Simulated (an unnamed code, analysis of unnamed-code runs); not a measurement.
# Formation energy and levels of the substitutional impurity Ca_B in BN (F-43m)

Charge states of Ca_B in BN (F-43m), set against the band edges. Model: a cell of 216 host atoms with 1 B taken out and 1 Ca put in.

Main program and level: unnamed code; place-levels on r2SCAN runs: charge-transition levels and formation energies with image-charge correction and potential alignment at the atomic sites.

**1. The starting structure**

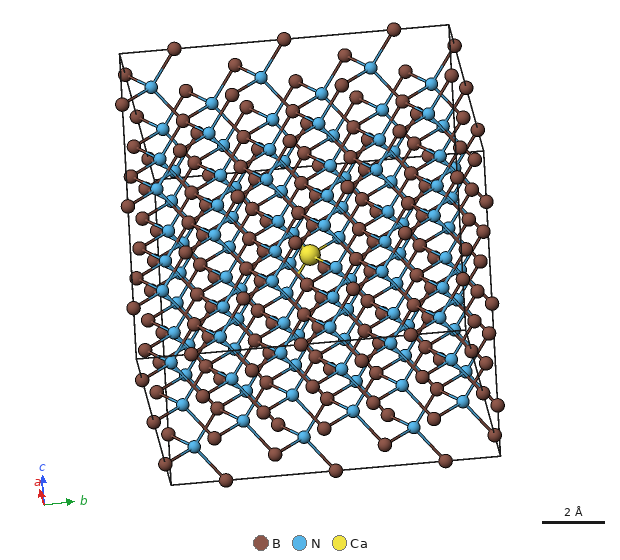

Start, viewed from a free direction; boron brown, nitrogen blue, calcium yellow. Some periodic images of atoms are drawn too.

The cell holds 216 atoms: 107 B, 108 N and 1 Ca. Cell: a = 10.829 Å, b = 10.829 Å, c = 10.829 Å, α = 90.0°, β = 90.0°, γ = 90.0°. It derives from BN (space group F-43m). Nearest the centre at fractional (0.500, 0.500, 0.667): Ca116 at 0.00 Å, N109 at 1.56 Å, N112 at 1.56 Å, N118 at 1.56 Å, N119 at 1.56 Å, B209 at 2.55 Å, B178 at 2.55 Å, B131 at 2.55 Å.

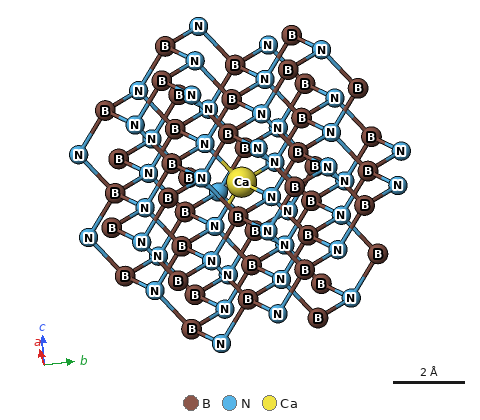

The atoms within 5 Å of the centre.

Screening for the image-charge correction: ε∞ = 4.63, ε0 = 6.92, computed on the host (DFPT, PBEsol, on the r2SCAN cell), and a cell off the functional's own equilibrium shifts the ionic part.

The cell's shortest repeat is 10.8 Å.

**2. What was run first**

Levels follow from differences of total energies between charge states, each relaxed by itself.

Random displacements of about 0.05 Å break the site symmetry at the start, so that the relaxation can reach a distorted minimum if there is one. Forces are taken at the zone centre alone. The cell holds 1 electron more than the neutral one, with a uniform background that keeps it neutral on the whole.

The sampling was tested on the host first: at the k-points planned (1x1x1 Gamma-centred) its energy lies 0.002 eV an atom from the dense-mesh value, under the bound of 0.02 eV set for this test; that bounds the host's error, not the defect's.

One of the inputs; charge, spin and start change from state to state.

Input file qm1.relax_smeared/input.yaml:

```yaml
crystal:
  lattice:
    - [10.82922897, 0.0, 0.0]
    - [0.0, 0.0, -10.82922897]
    - [0.0, 10.82922897, 0.0]
  atoms:
    - { symbol: B, position: [0.0, 0.0, 0.0] }
    - { symbol: B, position: [0.0, 0.16666667, 0.16666667] }
    - { symbol: B, position: [0.16666667, 0.0, 0.16666667] }
    - { symbol: B, position: [0.16666667, 0.16666667, 0.0] }
    - { symbol: "N", position: [0.08333333, 0.08333333, 0.25] }
    - { symbol: "N", position: [0.08333333, 0.25, 0.08333333] }
    - { symbol: "N", position: [0.25, 0.08333333, 0.08333333] }
    - { symbol: "N", position: [0.25, 0.25, 0.25] }
    - { symbol: B, position: [0.0, 0.0, 0.33333333] }
    - { symbol: B, position: [0.0, 0.16666667, 0.5] }
    - { symbol: B, position: [0.16666667, 0.0, 0.5] }
    - { symbol: B, position: [0.16666667, 0.16666667, 0.33333333] }
    - { symbol: "N", position: [0.08333333, 0.08333333, 0.58333333] }
    - { symbol: "N", position: [0.08333333, 0.25, 0.41666667] }
    - { symbol: "N", position: [0.25, 0.08333333, 0.41666667] }
    - { symbol: "N", position: [0.25, 0.25, 0.58333333] }
    - { symbol: B, position: [0.0, 0.0, 0.66666667] }
    - { symbol: B, position: [0.0, 0.16666667, 0.83333333] }
    - { symbol: B, position: [0.16666667, 0.0, 0.83333333] }
    - { symbol: B, position: [0.16666667, 0.16666667, 0.66666667] }
    - { symbol: "N", position: [0.08333333, 0.08333333, 0.91666667] }
    - { symbol: "N", position: [0.08333333, 0.25, 0.75] }
    - { symbol: "N", position: [0.25, 0.08333333, 0.75] }
    - { symbol: "N", position: [0.25, 0.25, 0.91666667] }
    - { symbol: B, position: [0.0, 0.33333333, 0.0] }
    - { symbol: B, position: [0.0, 0.5, 0.16666667] }
    - { symbol: B, position: [0.16666667, 0.33333333, 0.16666667] }
    - { symbol: B, position: [0.16666667, 0.5, 0.0] }
    - { symbol: "N", position: [0.08333333, 0.41666667, 0.25] }
    - { symbol: "N", position: [0.08333333, 0.58333333, 0.08333333] }
    - { symbol: "N", position: [0.25, 0.41666667, 0.08333333] }
    - { symbol: "N", position: [0.25, 0.58333333, 0.25] }
    - { symbol: B, position: [0.0, 0.33333333, 0.33333333] }
    - { symbol: B, position: [0.0, 0.5, 0.5] }
    - { symbol: B, position: [0.16666667, 0.33333333, 0.5] }
    - { symbol: B, position: [0.16666667, 0.5, 0.33333333] }
    - { symbol: "N", position: [0.08333333, 0.41666667, 0.58333333] }
    - { symbol: "N", position: [0.08333333, 0.58333333, 0.41666667] }
    - { symbol: "N", position: [0.25, 0.41666667, 0.41666667] }
    - { symbol: "N", position: [0.25, 0.58333333, 0.58333333] }
    - { symbol: B, position: [0.0, 0.33333333, 0.66666667] }
    - { symbol: B, position: [0.0, 0.5, 0.83333333] }
    - { symbol: B, position: [0.16666667, 0.33333333, 0.83333333] }
    - { symbol: B, position: [0.16666667, 0.5, 0.66666667] }
    - { symbol: "N", position: [0.08333333, 0.41666667, 0.91666667] }
    - { symbol: "N", position: [0.08333333, 0.58333333, 0.75] }
    - { symbol: "N", position: [0.25, 0.41666667, 0.75] }
    - { symbol: "N", position: [0.25, 0.58333333, 0.91666667] }
    - { symbol: B, position: [0.0, 0.66666667, 0.0] }
    - { symbol: B, position: [0.0, 0.83333333, 0.16666667] }
    - { symbol: B, position: [0.16666667, 0.66666667, 0.16666667] }
    - { symbol: B, position: [0.16666667, 0.83333333, 0.0] }
    - { symbol: "N", position: [0.08333333, 0.75, 0.25] }
    - { symbol: "N", position: [0.08333333, 0.91666667, 0.08333333] }
    - { symbol: "N", position: [0.25, 0.75, 0.08333333] }
    - { symbol: "N", position: [0.25, 0.91666667, 0.25] }
    - { symbol: B, position: [0.0, 0.66666667, 0.33333333] }
    - { symbol: B, position: [0.0, 0.83333333, 0.5] }
    - { symbol: B, position: [0.16666667, 0.66666667, 0.5] }
    - { symbol: B, position: [0.16666667, 0.83333333, 0.33333333] }
    - { symbol: "N", position: [0.08333333, 0.75, 0.58333333] }
    - { symbol: "N", position: [0.08333333, 0.91666667, 0.41666667] }
    - { symbol: "N", position: [0.25, 0.75, 0.41666667] }
    - { symbol: "N", position: [0.25, 0.91666667, 0.58333333] }
    - { symbol: B, position: [0.0, 0.66666667, 0.66666667] }
    - { symbol: B, position: [0.0, 0.83333333, 0.83333333] }
    - { symbol: B, position: [0.16666667, 0.66666667, 0.83333333] }
    - { symbol: B, position: [0.16666667, 0.83333333, 0.66666667] }
    - { symbol: "N", position: [0.08333333, 0.75, 0.91666667] }
    - { symbol: "N", position: [0.08333333, 0.91666667, 0.75] }
    - { symbol: "N", position: [0.25, 0.75, 0.75] }
    - { symbol: "N", position: [0.25, 0.91666667, 0.91666667] }
    - { symbol: B, position: [0.33333333, 0.0, 0.0] }
    - { symbol: B, position: [0.33333333, 0.16666667, 0.16666667] }
    - { symbol: B, position: [0.5, 0.0, 0.16666667] }
    - { symbol: B, position: [0.5, 0.16666667, 0.0] }
    - { symbol: "N", position: [0.41666667, 0.08333333, 0.25] }
    - { symbol: "N", position: [0.41666667, 0.25, 0.08333333] }
    - { symbol: "N", position: [0.58333333, 0.08333333, 0.08333333] }
    - { symbol: "N", position: [0.58333333, 0.25, 0.25] }
    - { symbol: B, position: [0.33333333, 0.0, 0.33333333] }
    - { symbol: B, position: [0.33333333, 0.16666667, 0.5] }
    - { symbol: B, position: [0.5, 0.0, 0.5] }
    - { symbol: B, position: [0.5, 0.16666667, 0.33333333] }
    - { symbol: "N", position: [0.41666667, 0.08333333, 0.58333333] }
    - { symbol: "N", position: [0.41666667, 0.25, 0.41666667] }
    - { symbol: "N", position: [0.58333333, 0.08333333, 0.41666667] }
    - { symbol: "N", position: [0.58333333, 0.25, 0.58333333] }
    - { symbol: B, position: [0.33333333, 0.0, 0.66666667] }
    - { symbol: B, position: [0.33333333, 0.16666667, 0.83333333] }
    - { symbol: B, position: [0.5, 0.0, 0.83333333] }
    - { symbol: B, position: [0.5, 0.16666667, 0.66666667] }
    - { symbol: "N", position: [0.41666667, 0.08333333, 0.91666667] }
    - { symbol: "N", position: [0.41666667, 0.25, 0.75] }
    - { symbol: "N", position: [0.58333333, 0.08333333, 0.75] }
    - { symbol: "N", position: [0.58333333, 0.25, 0.91666667] }
    - { symbol: B, position: [0.33333333, 0.33333333, 0.0] }
    - { symbol: B, position: [0.33333333, 0.5, 0.16666667] }
    - { symbol: B, position: [0.5, 0.33333333, 0.16666667] }
    - { symbol: B, position: [0.5, 0.5, 0.0] }
    - { symbol: "N", position: [0.41666667, 0.41666667, 0.25] }
    - { symbol: "N", position: [0.41666667, 0.58333333, 0.08333333] }
    - { symbol: "N", position: [0.58333333, 0.41666667, 0.08333333] }
    - { symbol: "N", position: [0.58333333, 0.58333333, 0.25] }
    - { symbol: B, position: [0.33333333, 0.33333333, 0.33333333] }
    - { symbol: B, position: [0.33333333, 0.5, 0.5] }
    - { symbol: B, position: [0.5, 0.33333333, 0.5] }
    - { symbol: B, position: [0.5, 0.5, 0.33333333] }
    - { symbol: "N", position: [0.41666667, 0.41666667, 0.58333333] }
    - { symbol: "N", position: [0.41666667, 0.58333333, 0.41666667] }
    - { symbol: "N", position: [0.58333333, 0.41666667, 0.41666667] }
    - { symbol: "N", position: [0.58333333, 0.58333333, 0.58333333] }
    - { symbol: B, position: [0.33333333, 0.33333333, 0.66666667] }
    - { symbol: B, position: [0.33333333, 0.5, 0.83333333] }
    - { symbol: B, position: [0.5, 0.33333333, 0.83333333] }
    - { symbol: Ca, position: [0.5, 0.5, 0.66666667] }
    - { symbol: "N", position: [0.41666667, 0.41666667, 0.91666667] }
    - { symbol: "N", position: [0.41666667, 0.58333333, 0.75] }
    - { symbol: "N", position: [0.58333333, 0.41666667, 0.75] }
    - { symbol: "N", position: [0.58333333, 0.58333333, 0.91666667] }
    - { symbol: B, position: [0.33333333, 0.66666667, 0.0] }
    - { symbol: B, position: [0.33333333, 0.83333333, 0.16666667] }
    - { symbol: B, position: [0.5, 0.66666667, 0.16666667] }
    - { symbol: B, position: [0.5, 0.83333333, 0.0] }
    - { symbol: "N", position: [0.41666667, 0.75, 0.25] }
    - { symbol: "N", position: [0.41666667, 0.91666667, 0.08333333] }
    - { symbol: "N", position: [0.58333333, 0.75, 0.08333333] }
    - { symbol: "N", position: [0.58333333, 0.91666667, 0.25] }
    - { symbol: B, position: [0.33333333, 0.66666667, 0.33333333] }
    - { symbol: B, position: [0.33333333, 0.83333333, 0.5] }
    - { symbol: B, position: [0.5, 0.66666667, 0.5] }
    - { symbol: B, position: [0.5, 0.83333333, 0.33333333] }
    - { symbol: "N", position: [0.41666667, 0.75, 0.58333333] }
    - { symbol: "N", position: [0.41666667, 0.91666667, 0.41666667] }
    - { symbol: "N", position: [0.58333333, 0.75, 0.41666667] }
    - { symbol: "N", position: [0.58333333, 0.91666667, 0.58333333] }
    - { symbol: B, position: [0.33333333, 0.66666667, 0.66666667] }
    - { symbol: B, position: [0.33333333, 0.83333333, 0.83333333] }
    - { symbol: B, position: [0.5, 0.66666667, 0.83333333] }
    - { symbol: B, position: [0.5, 0.83333333, 0.66666667] }
    - { symbol: "N", position: [0.41666667, 0.75, 0.91666667] }
    - { symbol: "N", position: [0.41666667, 0.91666667, 0.75] }
    - { symbol: "N", position: [0.58333333, 0.75, 0.75] }
    - { symbol: "N", position: [0.58333333, 0.91666667, 0.91666667] }
    - { symbol: B, position: [0.66666667, 0.0, 0.0] }
    - { symbol: B, position: [0.66666667, 0.16666667, 0.16666667] }
    - { symbol: B, position: [0.83333333, 0.0, 0.16666667] }
    - { symbol: B, position: [0.83333333, 0.16666667, 0.0] }
    - { symbol: "N", position: [0.75, 0.08333333, 0.25] }
    - { symbol: "N", position: [0.75, 0.25, 0.08333333] }
    - { symbol: "N", position: [0.91666667, 0.08333333, 0.08333333] }
    - { symbol: "N", position: [0.91666667, 0.25, 0.25] }
    - { symbol: B, position: [0.66666667, 0.0, 0.33333333] }
    - { symbol: B, position: [0.66666667, 0.16666667, 0.5] }
    - { symbol: B, position: [0.83333333, 0.0, 0.5] }
    - { symbol: B, position: [0.83333333, 0.16666667, 0.33333333] }
    - { symbol: "N", position: [0.75, 0.08333333, 0.58333333] }
    - { symbol: "N", position: [0.75, 0.25, 0.41666667] }
    - { symbol: "N", position: [0.91666667, 0.08333333, 0.41666667] }
    - { symbol: "N", position: [0.91666667, 0.25, 0.58333333] }
    - { symbol: B, position: [0.66666667, 0.0, 0.66666667] }
    - { symbol: B, position: [0.66666667, 0.16666667, 0.83333333] }
    - { symbol: B, position: [0.83333333, 0.0, 0.83333333] }
    - { symbol: B, position: [0.83333333, 0.16666667, 0.66666667] }
    - { symbol: "N", position: [0.75, 0.08333333, 0.91666667] }
    - { symbol: "N", position: [0.75, 0.25, 0.75] }
    - { symbol: "N", position: [0.91666667, 0.08333333, 0.75] }
    - { symbol: "N", position: [0.91666667, 0.25, 0.91666667] }
    - { symbol: B, position: [0.66666667, 0.33333333, 0.0] }
    - { symbol: B, position: [0.66666667, 0.5, 0.16666667] }
    - { symbol: B, position: [0.83333333, 0.33333333, 0.16666667] }
    - { symbol: B, position: [0.83333333, 0.5, 0.0] }
    - { symbol: "N", position: [0.75, 0.41666667, 0.25] }
    - { symbol: "N", position: [0.75, 0.58333333, 0.08333333] }
    - { symbol: "N", position: [0.91666667, 0.41666667, 0.08333333] }
    - { symbol: "N", position: [0.91666667, 0.58333333, 0.25] }
    - { symbol: B, position: [0.66666667, 0.33333333, 0.33333333] }
    - { symbol: B, position: [0.66666667, 0.5, 0.5] }
    - { symbol: B, position: [0.83333333, 0.33333333, 0.5] }
    - { symbol: B, position: [0.83333333, 0.5, 0.33333333] }
    - { symbol: "N", position: [0.75, 0.41666667, 0.58333333] }
    - { symbol: "N", position: [0.75, 0.58333333, 0.41666667] }
    - { symbol: "N", position: [0.91666667, 0.41666667, 0.41666667] }
    - { symbol: "N", position: [0.91666667, 0.58333333, 0.58333333] }
    - { symbol: B, position: [0.66666667, 0.33333333, 0.66666667] }
    - { symbol: B, position: [0.66666667, 0.5, 0.83333333] }
    - { symbol: B, position: [0.83333333, 0.33333333, 0.83333333] }
    - { symbol: B, position: [0.83333333, 0.5, 0.66666667] }
    - { symbol: "N", position: [0.75, 0.41666667, 0.91666667] }
    - { symbol: "N", position: [0.75, 0.58333333, 0.75] }
    - { symbol: "N", position: [0.91666667, 0.41666667, 0.75] }
    - { symbol: "N", position: [0.91666667, 0.58333333, 0.91666667] }
    - { symbol: B, position: [0.66666667, 0.66666667, 0.0] }
    - { symbol: B, position: [0.66666667, 0.83333333, 0.16666667] }
    - { symbol: B, position: [0.83333333, 0.66666667, 0.16666667] }
    - { symbol: B, position: [0.83333333, 0.83333333, 0.0] }
    - { symbol: "N", position: [0.75, 0.75, 0.25] }
    - { symbol: "N", position: [0.75, 0.91666667, 0.08333333] }
    - { symbol: "N", position: [0.91666667, 0.75, 0.08333333] }
    - { symbol: "N", position: [0.91666667, 0.91666667, 0.25] }
    - { symbol: B, position: [0.66666667, 0.66666667, 0.33333333] }
    - { symbol: B, position: [0.66666667, 0.83333333, 0.5] }
    - { symbol: B, position: [0.83333333, 0.66666667, 0.5] }
    - { symbol: B, position: [0.83333333, 0.83333333, 0.33333333] }
    - { symbol: "N", position: [0.75, 0.75, 0.58333333] }
    - { symbol: "N", position: [0.75, 0.91666667, 0.41666667] }
    - { symbol: "N", position: [0.91666667, 0.75, 0.41666667] }
    - { symbol: "N", position: [0.91666667, 0.91666667, 0.58333333] }
    - { symbol: B, position: [0.66666667, 0.66666667, 0.66666667] }
    - { symbol: B, position: [0.66666667, 0.83333333, 0.83333333] }
    - { symbol: B, position: [0.83333333, 0.66666667, 0.83333333] }
    - { symbol: B, position: [0.83333333, 0.83333333, 0.66666667] }
    - { symbol: "N", position: [0.75, 0.75, 0.91666667] }
    - { symbol: "N", position: [0.75, 0.91666667, 0.75] }
    - { symbol: "N", position: [0.91666667, 0.75, 0.75] }
    - { symbol: "N", position: [0.91666667, 0.91666667, 0.91666667] }
  host:
    repeats: [3, 3, 3]
    atoms:
      - { symbol: B, position: [0.0, 0.0, 0.0] }
      - { symbol: B, position: [0.0, 0.5, 0.5] }
      # ... 6 more atoms of the perfect host
total_charge: -1
basis:
  ecutwfc: 500
  xc_grid: 2
hamiltonian:
  xc: r2scan
kpoints:
  mp_grid: { grid: [1, 1, 1] }
scf:
  occupations: { method: fermi_dirac, width: 0.01 }
  max_iter: 60
output:
  forces: true
  charged_corrections:
    epsilon: 4.63
    static_epsilon: 6.92
    defect_position: [0.5, 0.5, 0.666667]
relax:
  f_tol: 0.01
  max_steps: 80
  random_displacement: { amplitude: 0.05, seed: 6372 }
checkpoint:
  write: "../qm1.relax_smeared.run"
  compress: false
  write_wavefunctions: true
  write_every: 100000
```

Launch:

```bash
> dft run input.yaml --threads 12 --pin off --max-ram 56524MiB --backend cuda --events-out ev --progress --plain --runs-dir out
```

The run of this state that the levels use, under r2SCAN:

Input file qm1.point/input.yaml:

```yaml
crystal:
  checkpoint: "../qm1.relax_smeared.run"
  host: checkpoint
total_charge: -1
basis:
  ecutwfc: 500
  xc_grid: 2
hamiltonian:
  xc: r2scan
kpoints:
  mp_grid: { grid: [1, 1, 1] }
scf:
  occupations: { method: fermi_dirac, width: 0.01 }
  max_iter: 60
output:
  forces: true
  eigenvalues: true
  charged_corrections:
    epsilon: 4.63
    static_epsilon: 6.92
    defect_position: [0.5, 0.5, 0.666667]
  eigenstates: { localisation: true }
  populations: true
  band_densities: [{ bands: [v1, v1] }, { bands: [c1, c1] }]
  write_density: true
  write_potential: true
  volumetric_format: npy
checkpoint:
  read: "../qm1.relax_smeared.run"
  write: "../qm1.point.run"
  compress: false
  write_wavefunctions: false
  write_every: 100000
```

Relaxations under r2SCAN at the zone centre alone; times on 1 × NVIDIA GB200 with 12 threads of Arm Neoverse V2, shared host:

| charge | moment (μB) | occupations | outcome | steps | largest displacement against the far atoms (Å) | time |
| --- | --- | --- | --- | --- | --- | --- |
| 0 | 1 | fermi-dirac | converged | 11 | 0.48 | 24 s |
| −1 | 0 | fermi-dirac | converged | 7 | 0.40 | 11 s |

Single points under r2SCAN at the zone centre alone; times on 1 × NVIDIA GB200 with 12 threads of Arm Neoverse V2, shared host:

| charge | moment (μB) | occupations | outcome | time |
| --- | --- | --- | --- | --- |
| 0 | 1 | fermi-dirac | converged | 18 s |
| −1 | 0 | fermi-dirac | converged | 3.9 s |

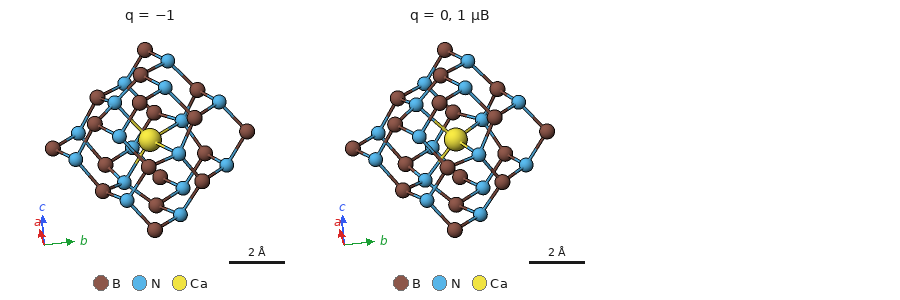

The structures near the centre after relaxation with r2SCAN, by charge.

Distances (Å) from Ca116 to the nearest atoms after relaxation with r2SCAN:

| charge | moment (μB) | 1. | 2. | 3. | 4. | 5. | 6. |
| --- | --- | --- | --- | --- | --- | --- | --- |
| −1 | 0 | N 1.96 | N 1.96 | N 1.96 | N 1.96 | B 2.62 | B 2.62 |
| 0 | 1 | N 1.93 | N 1.93 | N 2.00 | N 2.00 | B 2.50 | B 2.50 |

(Continued in part 2 of 2.)

[Logs are printed without paths, hosts, clocks, repeated set-up lines and the standing remarks that a program may print on its own settings, such as how far it seeks lower states.]

[Hosts, paths, dates, database ids (printed as entryN), source tags and the programs' standing remarks are cut or masked in the printed files.]

[Where a table of states has a column of steps, it counts the stored structures, which are thinned; the runs took as many ionic steps or more.]

[A defect's name tells the site on which it was built; relaxed atoms can leave that site.]

[For some hosts the program warned that the k-mesh of the response run may be too coarse for force constants and the static dielectric constant; such warnings are not shown here.]
